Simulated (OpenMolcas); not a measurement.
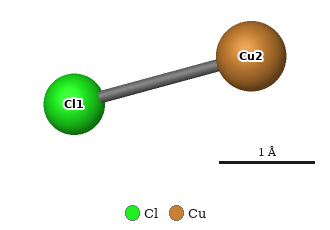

Fig. 1: The starting structure (ball-and-stick view, seen at a tilt; atoms are numbered from 1 in the order of the input). Sticks mark near contacts.

**Geometry relaxation, with input and output: CuCl (part 1 of 4)**

The run: geometry relaxation of CuCl. Method and program: B3LYP/6-31G*, RKS (OpenMolcas 26.06).

The geometry comes from this level: PBE0-D4/def2-TZVP.

What the program printed:
```
--- Start Module: gateway ---

                                              &GATEWAY

                       available to each process: 1.9 GB of memory, 1 thread

 Basis Set     1 Label: CL.6-31GS....
 Basis set is read from library:.
 basistype.tbl is not found

 Basis Set     2 Label: CU.6-31GS....
 Basis set is read from library:.
 basistype.tbl is not found

++    Symmetry information:
      ---------------------

                    Character Table for C1

                             E
                    a        1  x, y, xy, Rz, z, xz, Ry, yz, Rx, I
--

++    Basis set information:
      ----------------------

      Basis set label: CL.6-31GS.........

      Electronic valence basis set:
      ------------------
      Associated Effective Charge  17.000000 au
      Associated Actual Charge     17.000000 au
      Nuclear Model: Point charge

      Shell  nPrim  nBasis  Cartesian Spherical Contaminant
         s      16       4        X
         p      10       3        X
         d       1       1        X

      Basis set label: CU.6-31GS.........

      Electronic valence basis set:
      ------------------
      Associated Effective Charge  29.000000 au
      Associated Actual Charge     29.000000 au
      Nuclear Model: Point charge

      Shell  nPrim  nBasis  Cartesian Spherical Contaminant
         s      22       5        X
         p      16       4        X
         d       4       2        X
         f       1       1                 X
--

++    Molecular structure info:
      -------------------------

                    ************************************************
                    **** Cartesian Coordinates / bohr, angstrom ****
                    ************************************************

     Center  Label                x              y              z                     x              y              z
        1      CL1              1.697541      -0.652333       0.843574              0.898300      -0.345200       0.446400
        2      CU2             -1.641794       0.538572      -0.836015             -0.868800       0.285000      -0.442400
--

            Nuclear Potential Energy            125.66707726 au

--- Stop Module: gateway /rc=_RC_ALL_IS_WELL_ ---

>>> EXPORT MOLCAS_MAXITER = 50

--- Start Module: seward ---

                                              &SEWARD

                       available to each process: 1.9 GB of memory, 1 thread

               SEWARD will generate:
                  Multipole Moment integrals up to order  2
                  Kinetic Energy integrals
                  Nuclear Attraction integrals (point charge)
                  One-Electron Hamiltonian integrals
                  Velocity integrals
                  Orbital angular momentum around ( -0.4490   0.1132  -0.2361 )
                  Velocity quadrupole around ( -0.4490   0.1132  -0.2361 )
                  Two-Electron Repulsion integrals

                   Integrals are discarded if absolute value <: 1.00E-14
                   Integral cutoff threshold is set to       <: 1.00E-16

            Nuclear Potential Energy            125.66707726 au

      Basis set specifications :
      Symmetry species         a
      Basis functions           55

 Failed to generate input file to MOLDEN
 No mixing allowed of spherical and cartesian d, f, g-functions
--- Stop Module: seward /rc=_RC_ALL_IS_WELL_ ---
--- Module seward spent 1 second ---

--- Start Module: scf ---

                                                &SCF

                       available to each process: 1.9 GB of memory, 1 thread

 ###############################################################################
 ###     Minimized-density-differences option turned off!                    ###
 ###############################################################################
++    Input section:
      --------------

      Header of the integral files:

      Cartesian coordinates in angstrom:
      -----------------------------------------------------
      No.  Label        X            Y            Z
      -----------------------------------------------------
       1   CL1        0.89830000  -0.34520000   0.44640000
       2   CU2       -0.86880000   0.28500000  -0.44240000
      -----------------------------------------------------
      Nuclear repulsion energy =  125.66707726
--

++    Orbital specifications:
      -----------------------

      Symmetry species               1
                                     a
      Frozen orbitals                0
      Occupied orbitals             23
      Secondary orbitals            32
      Deleted orbitals               0
      Total number of orbitals      55
      Number of basis functions     55
--

      Molecular charge                           0.000

      Numerical integration parameters
      --------------------------------
      Radial quadrature type:                         MHL
      Size of radial grid:                            75
      Lebedev angular grid:                           29
      Angular grid pruned with the crowding factor:  3.00E+00
                                 and fading factor:  6.00E+00
      Screening threshold for integral computation:   1.00E-11
      Radial quadrature accuracy:                     1.00E-25
      Maximum batch size:                             128
      AO values are stored on disk
      The same grid will be used for all iterations.

      DFT functional specifications
      -----------------------------
      Using Libxc version: 6.2.2
      Please cite the following reference:
      S. Lehtola, C. Steigemann, M. J.T. Oliveira, and M. A.L. Marques.,  SoftwareX 7, 1–5 (2018) doi:10.1016/j.softx.2017.11.002

      * B3LYP

++    Optimization specifications:
      ----------------------------

      SCF Algorithm: Conventional
      D(i)-D(i-1) density differences are used
      Number of density matrices in core                 5
      Maximum number of NDDO SCF iterations            400
      Maximum number of HF SCF iterations              400
      Threshold for SCF energy change             1.00E-09
      Threshold for density matrix                1.00E-04
      Threshold for Fock matrix                   1.50E-04
      Threshold for linear dependence             1.00E-09
      Threshold at which DIIS is turned on        1.50E-01
      Maximum depth in the DIIS procedure                5
      Maximum depth in the BFGS Hessian update          30
      Threshold at which QNR/C2DIIS is turned on  7.50E-02
      Threshold for Norm(delta) (QNR/C2DIIS)      1.00E-03
      All orbitals punched on: SCFORB
--

      Input vectors read from INPORB
      Orbital file label: *Guess orbitals

++ Convergence information
                                   B3LYP      iterations: Energy and convergence statistics

Iter     Tot. B3LYP      One-elec.       Two-elec.     Energy      Max Dij or  Max Fij      DNorm      TNorm      AccCon     Time
         Energy          Energy          Energy        Change      Delta Norm                                                in Sec.

 The total and one-electron energies are shifted by a value of      2000. a.u.

   1  -100.183670992 -1258.887410448  1033.036662194   0.00E+00    5.99E-01*   6.45E-01*    1.08E+01   4.30E+02   None         0.
   2   -98.216706749 -1186.597387445   962.713603435   1.97E+00*   3.11E-01*   5.65E-02*    4.58E+00   4.11E+02   EDIIS        0.
   3  -100.441289533 -1254.003252829  1027.894886035  -2.22E+00*   2.98E-01*   2.76E-02*    2.34E+00   4.28E+02   EDIIS        0.
   4  -100.433219558 -1246.238710995  1020.138414176   8.07E-03*   3.58E-02*   2.15E-02*    5.69E-01   4.26E+02   EDIIS        0.
   5  -100.447188712 -1253.418120696  1027.303854722  -1.40E-02*   7.17E-02*   9.15E-03*    2.19E-01   4.28E+02   c2DIIS       0.
   6  -100.447759018 -1251.233026022  1025.118189742  -5.70E-04*   9.60E-02*   1.53E-02*    1.96E-01   4.27E+02   QNRc2DIIS    0.
   7  -100.439147460 -1254.442307906  1028.336083185   8.61E-03*   7.94E-02*   4.78E-02*    3.48E-01   4.28E+02   QNRc2DIIS    0.
   8  -100.449249416 -1250.624359586  1024.508032908  -1.01E-02*   6.39E-02*   9.62E-03*    2.69E-01   4.27E+02   QNRc2DIIS    0.
   9  -100.446770217 -1254.214246472  1028.100398993   2.48E-03*   4.25E-02*   2.99E-02*    2.25E-01   4.28E+02   QNRc2DIIS    0.
  10  -100.449762496 -1251.608394429  1025.491554673  -2.99E-03*   1.07E-02*   4.49E-03*    1.52E-01   4.28E+02   QNRc2DIIS    0.
  11  -100.450010378 -1251.745302274  1025.628214635  -2.48E-04*   1.24E-03*   4.54E-04*    3.91E-02   4.28E+02   QNRc2DIIS    0.
  12  -100.450012740 -1251.716118139  1025.599028138  -2.36E-06*   4.41E-04    8.21E-05     5.53E-03   4.28E+02   QNRc2DIIS    0.
  13  -100.450012868 -1251.709211756  1025.592121626  -1.28E-07*   1.14E-04    1.65E-05     1.50E-03   4.28E+02   QNRc2DIIS    0.
  14  -100.450012875 -1251.707299041  1025.590208906  -6.15E-09*   5.52E-05    7.79E-06     4.18E-04   4.28E+02   QNRc2DIIS    0.
  15  -100.450012876 -1251.707567409  1025.590477273  -9.00E-10    1.40E-05    1.73E-06     1.71E-04   4.28E+02   QNRc2DIIS    0.

       Convergence after  15 Iterations
--

 *****************************************************************************************************************************
 *                                             SCF/KS-DFT Program, Final results                                             *
 *                                                       Final Results                                                       *
 *****************************************************************************************************************************

::    Total KS-DFT energy                           -2100.4500128755
      One-electron energy                           -3251.7075674093
      Two-electron energy                            1025.5904772726
      Nuclear repulsion energy                        125.6670772612
      Kinetic energy (interpolated)                  2097.2807045247
      Virial theorem                                    1.0015111512
      Total spin, S(S+1)                                0.0000000000
      Total spin, S                                     0.0000000000
      Max non-diagonal density matrix element           0.0000189683
      Max non-diagonal Fock matrix element              0.0000027440

      No orbitals printed

++    Molecular charges:
      ------------------

      Mulliken charges per centre
      ---------------------------

                CL1     CU2
      Total   17.3515 28.6485

      N-E     -0.3515  0.3515

      Total electronic charge=   46.000000

      Total            charge=   -0.000000
--

++    Molecular properties:
      ---------------------

      Charge (e):
                      =   -0.0000
      Dipole Moment (debye):
      Origin of the operator (angstrom)=   -0.2376    0.0599   -0.1249
                   X= -4.2123E+00               Y=  1.5022E+00               Z= -2.1186E+00           Total=  4.9486E+00
      Quadrupole Moment (debye*angstrom):
      Origin of the operator (angstrom)=   -0.2376    0.0599   -0.1249
                  XX= -2.4313E+01              XY= -6.2427E-01              XZ=  8.8044E-01              YY= -2.5841E+01
                  YZ= -3.1400E-01              ZZ= -2.5621E+01
      In traceless form (debye*angstrom)
                  XX=  1.4178E+00              XY= -9.3641E-01              XZ=  1.3207E+00              YY= -8.7408E-01
                  YZ= -4.7099E-01              ZZ= -5.4374E-01
--

 Failed to generate input file to MOLDEN
 No mixing allowed of spherical and cartesian d, f, g-functions
--- Stop Module: scf /rc=_RC_ALL_IS_WELL_ ---
--- Module scf spent 2 seconds ---

--- Start Module: slapaf ---

                                              &SLAPAF

                       available to each process: 1.9 GB of memory, 1 thread

--- Stop Module: slapaf /rc=_RC_INVOKED_OTHER_MODULE_ ---

--- Start Module: alaska ---

                                              &ALASKA

                       available to each process: 1.9 GB of memory, 1 thread

                     Threshold for contributions to the gradient: 1.000E-07

                    ********************************************
                    * Symmetry Adapted Cartesian Displacements *
                    ********************************************

           Irreducible representation : a
           Basis function(s) of irrep: x, y, xy, Rz, z, xz, Ry, yz, Rx, I

 Basis Label        Type   Center Phase
   1   CL1          x         1     1
   2   CL1          y         1     1
   3   CL1          z         1     1
   4   CU2          x         2     1
   5   CU2          y         2     1
   6   CU2          z         2     1

                     No automatic utilization of translational and rotational invariance of the energy is employed.

 Rotational correction to the DFT gradient is turned off due to close-to-degeneracy problems!

 DFT contribution computed for a moving grid.

 Conventional ERI gradients!

 **************************************************
 *              Molecular gradients               *
 **************************************************

  Irreducible representation: a
 ------------------------------------------------------------------------------------------
                              X                       Y                       Z
 ------------------------------------------------------------------------------------------
  CL1               1.63835797912029E-02   -5.84319804439026E-03    8.24079681986234E-03
  CU2              -1.63835797912029E-02    5.84319804439382E-03   -8.24079681985168E-03
 ------------------------------------------------------------------------------------------

--- Stop Module: alaska /rc=_RC_ALL_IS_WELL_ ---
--- Module alaska spent 2 seconds ---

--- Start Module: slapaf ---

                                              &SLAPAF

                       available to each process: 1.9 GB of memory, 1 thread

++       Slapaf input parameters:
         ------------------------

 Maximum number of iterations:                50
 Convergence test a la Schlegel.
 Convergence criterion on gradient/para.<=: 3.0E-04
 Convergence criterion on step/parameter<=: 3.0E-04
 Convergence criterion on energy change <=: 0.0E+00
 Parameters for step-restricted optimization
 Maximum step length (initial seed):       3.00E-01

 -RFO activated with parameters:
   Maximum number of data points used in RFO:      5
 Line search is performed

 -Optimization for minimum.
  Optimization method: RS-RFO.

 -Initial Hessian guessed by Hessian Model Function (HMF).
  HMF augmented with weak interactions.

 -Hessian update method: Broyden-Fletcher-Goldfarb-Shanno
  Maximum number of points in Hessian update:  5

 -Relaxation will be done on non-redundant internal coordinates, based on
  force constant weighted redundant internal coordinates.

--

 ******************************************
 * Statistics of the internal coordinates *
 ******************************************
 Translations and Rotations:         0
 Bonds                     :         1
 Angles                    :         0
 Torsions                  :         0
 Out-of-plane angles       :         0

**********************************************************************************************************************
*                                    Energy Statistics for Geometry Optimization                                     *
**********************************************************************************************************************
                       Energy     Grad      Grad              Step                 Estimated   Geom       Hessian
Iter      Energy       Change     Norm      Max    Element    Max     Element     Final Energy Update Update   Index
  1  -2100.45001288  0.00000000 0.027220 -0.019248 nrc001  -0.045398  nrc001    -2100.45044978 RS-RFO  None      0
```

The OpenMolcas run behind this (2 atoms in its input) took 37 s on one thread of Intel Xeon Platinum 8259CL (Skylake/Cascade Lake). Launch command: `pymolcas run.inp > run.log`. The host was shared with other jobs, which can slow a run.
